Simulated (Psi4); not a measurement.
**IBr (SMILES BrI): TPSSh/def2-TZVP (core potential)**

Aim: the vertical singlet–triplet gap of IBr at TPSSh/def2-TZVP (core potential), from 2 runs. Input form: a Python script.

The results are computed with Psi4 1.11.

12 further runs of the same task are left out: 10 that didn't finish, 2 set aside as unsound or not needed.

**The experiment to reproduce.**

NIST CCCBDB quotes, for the gas: dipole moment 0.74 D.

The results are compared with them further down.

## (1) The system as given

IBr has 2 atoms, charge 0, and is taken as a singlet. SMILES: `BrI`. The coordinates come from a PBE0-D4/def2-TZVP relaxation.

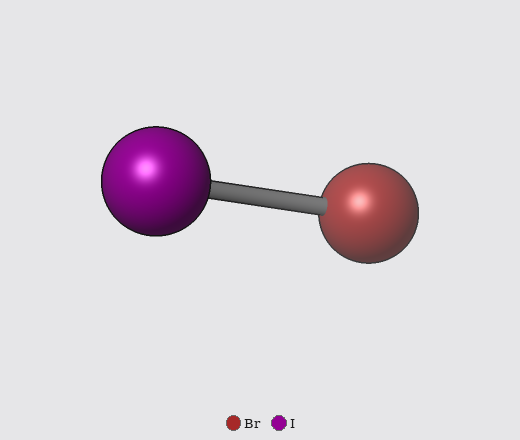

Viewed from a chosen angle; bromine red, iodine purple.

## (2) Energy and forces at TPSSh/def2-TZVP (core potential)

Input file bri.py:

```python
import psi4

psi4.set_memory('2200 MB')
psi4.set_num_threads(1)
psi4.set_output_file('psi4.out', False)

geom = psi4.geometry("""
0 1
Br     0.000000     0.000000    -0.002890
I      0.000000     0.000000     2.460860
units angstrom
symmetry c1
""")

psi4.set_options({
    'puream': True,
    'e_convergence': 1e-09,
    'd_convergence': 1e-08,
    'scf_type': 'pk',
    'dft_radial_points': 99,
    'dft_spherical_points': 590,
})

result = psi4.gradient("tpssh/def2-TZVP", molecule=geom)
print('gradient / Eh bohr^-1')
print(result.np.round(6))
```

Launch:

```
$ python bri.py
```

psi4.out:

```text
[...]
    !!!  WARNING: ECP capability is in beta. Please check occupations closely.  !!!
[...]
  Running in c1 symmetry.
[...]
  Nuclear repulsion =  187.937111856418085
[...]
  Multiplicity = 1
[...]
  Nalpha       = 30
  Nbeta        = 30
[...]
    Number of basis functions: 98
[...]
   @RKS iter   1: -2871.22412609613502   -3.22783e+00   1.65782e-02 DIIS/ADIIS
[...]
   @RKS iter  11: -2871.69390361753813    1.81899e-12   1.82468e-09 DIIS
[...]
    Orbital Energies [Eh]
    ---------------------
    Doubly Occupied:
       1A   -482.585878     2A    -62.299500     3A    -56.086983
       4A    -56.081900     5A    -56.081900     6A     -8.645934
       7A     -6.797913     8A     -6.470378     9A     -6.454791
      10A     -6.454791    11A     -4.839869    12A     -4.821266
      13A     -4.821266    14A     -2.592861    15A     -2.588736
      16A     -2.588736    17A     -2.576784    18A     -2.576782
      19A     -1.911866    20A     -1.906320    21A     -1.906320
      22A     -1.890795    23A     -1.890794    24A     -0.790988
      25A     -0.669277    26A     -0.394216    27A     -0.333313
      28A     -0.333313    29A     -0.258749    30A     -0.258749
[...]
  @RKS Final Energy: -2871.69390361753813
   => Energetics <=
    Nuclear Repulsion Energy =            187.9371118564180847
    One-Electron Energy =               -4474.1492794807782047
    Two-Electron Energy =                1516.7936507376143709
    DFT Exchange-Correlation Energy =    -102.2753867307919364
    Empirical Dispersion Energy =           0.0000000000000000
    VV10 Nonlocal Energy =                  0.0000000000000000
    Total Energy =                      -2871.6939036175381261
[...]
 Multipole Moments:
 ------------------------------------------------------------------------------------
     Multipole            Electronic (a.u.)      Nuclear  (a.u.)        Total (a.u.)
 ------------------------------------------------------------------------------------
 L = 1.  Multiply by 2.5417464519 to convert [e a0] to [Debye]
 Dipole X            :         -0.0000002            0.0000000           -0.0000002
 Dipole Y            :          0.0000000            0.0000000            0.0000000
 Dipole Z            :         56.1150530          -55.8431594            0.2718936
 Magnitude           :                                                    0.2718936
[...]
  -Total Gradient:
     Atom            X                  Y                   Z
    ------   -----------------  -----------------  -----------------
       1        0.000000000579    -0.000000000006     0.003940603411
       2       -0.000000000576     0.000000000007    -0.003935739446
[...]
```

On the terminal:

```text
gradient / Eh bohr^-1
[[ 0.       -0.        0.003941]
 [-0.        0.       -0.003936]]
```

Run time: 25 s. Hardware: 1 thread of AMD EPYC 7B13 (Zen 3), shared host; peak memory 0.99 GiB.

## (3) The triplet: the energy at UTPSSh/def2-TZVP (core potential)

Input file run.py:

```python
import psi4

psi4.set_memory(2200000000)
psi4.set_num_threads(1)
psi4.core.set_output_file('bri.out', False)

mol = psi4.geometry("""
0 3
Br     0.000000     0.000000    -0.002890
I      0.000000     0.000000     2.460860
symmetry c1
""")

psi4.set_options({
    'basis': 'def2-TZVP',
    'reference': 'uks',
    'puream': True,
    'e_convergence': 1e-09,
    'd_convergence': 1e-08,
    'scf_type': 'pk',
    'dft_radial_points': 99,
    'dft_spherical_points': 590,
    'maxiter': 100,
})

E, wfn = psi4.energy('TPSSH', return_wfn=True)
psi4.oeprop(wfn, 'DIPOLE', 'QUADRUPOLE', 'MAYER_INDICES')
print(f'total energy {E:.8f} hartree = {E * 27.211386:.5f} eV')
```

Launch:

```
$ python run.py
```

bri.out:

```text
[...]
    !!!  WARNING: ECP capability is in beta. Please check occupations closely.  !!!
[...]
  Running in c1 symmetry.
[...]
  Nuclear repulsion =  187.937111856418085
[...]
  Multiplicity = 3
[...]
  Nalpha       = 31
  Nbeta        = 29
[...]
    Number of basis functions: 98
[...]
   @UKS iter   1: -2871.08912848168211   -3.09283e+00   1.66862e-02 ADIIS/DIIS
[...]
   @UKS iter  13: -2871.62200248705039   -4.09273e-12   3.00409e-09 DIIS
[...]
   @S^2 Observed:                2.004126343E+00
[...]
    Orbital Energies [Eh]
    ---------------------
    Alpha Occupied:
       1A   -482.572971     2A    -62.286895     3A    -56.072663
       4A    -56.072416     5A    -56.069179     6A     -8.635373
       7A     -6.802614     8A     -6.453318     9A     -6.452475
      10A     -6.443506    11A     -4.837430    12A     -4.835189
      13A     -4.824031    14A     -2.579730    15A     -2.579482
      16A     -2.572826    17A     -2.572130    18A     -2.570155
      19A     -1.914270    20A     -1.913680    21A     -1.904433
      22A     -1.902643    23A     -1.900180    24A     -0.798794
      25A     -0.690346    26A     -0.402472    27A     -0.358685
      28A     -0.336004    29A     -0.291635    30A     -0.265897
      31A     -0.187370
[...]
  @UKS Final Energy: -2871.62200248705039
   => Energetics <=
    Nuclear Repulsion Energy =            187.9371118564180847
    One-Electron Energy =               -4474.3703690947731957
    Two-Electron Energy =                1517.1028649302791109
    DFT Exchange-Correlation Energy =    -102.2916101789743095
    Empirical Dispersion Energy =           0.0000000000000000
    VV10 Nonlocal Energy =                  0.0000000000000000
    Total Energy =                      -2871.6220024870508496
[...]
 Multipole Moments:
 ------------------------------------------------------------------------------------
     Multipole            Electronic (a.u.)      Nuclear  (a.u.)        Total (a.u.)
 ------------------------------------------------------------------------------------
 L = 1.  Multiply by 2.5417464519 to convert [e a0] to [Debye]
 Dipole X            :         -0.0000005            0.0000000           -0.0000005
 Dipole Y            :          0.0000000            0.0000000            0.0000000
 Dipole Z            :         56.1574194          -55.8431594            0.3142600
 Magnitude           :                                                    0.3142600
 L = 2.  Multiply by 1.3450342976 to convert [e a0^2] to [Debye ang]
 Quadrupole XX       :        -34.1029833            0.0000000          -34.1029833
 Quadrupole XY       :          0.0282826            0.0000000            0.0282826
[...]
```

Standard output:

```text
total energy -2871.62200249 hartree = -78140.81476 eV
```

Run time: 23 s. Hardware: 1 thread of AMD EPYC 7B13 (Zen 3), shared host; peak memory 0.99 GiB.

## (4) What came out

Level: TPSSh/def2-TZVP (core potential).

| quantity | value |
| --- | --- |
| singlet: total energy | -2871.69390 Eh |
| singlet: dipole moment | 0.69 D |
| singlet: HOMO energy | -7.04 eV |
| singlet: LUMO energy | -4.01 eV |
| singlet: HOMO–LUMO gap | 3.03 eV |
| singlet: largest force on an atom | 0.203 eV/Å |
| triplet: total energy | -2871.62200 Eh |
| triplet: dipole moment | 0.80 D |
| triplet: HOMO energy (highest over α and β) | -5.10 eV |
| triplet: ⟨S²⟩ | 2.004 |
| vertical energy of the triplet above the singlet | 1.957 eV |

**Reading.** At this shape the triplet lies 1.96 eV (45 kcal/mol) above the singlet. At TPSSh/def2-TZVP: Experiment gives 0.74 D for the dipole moment (NIST CCCBDB), so the computed value is 0.05 D (7 %) too low.
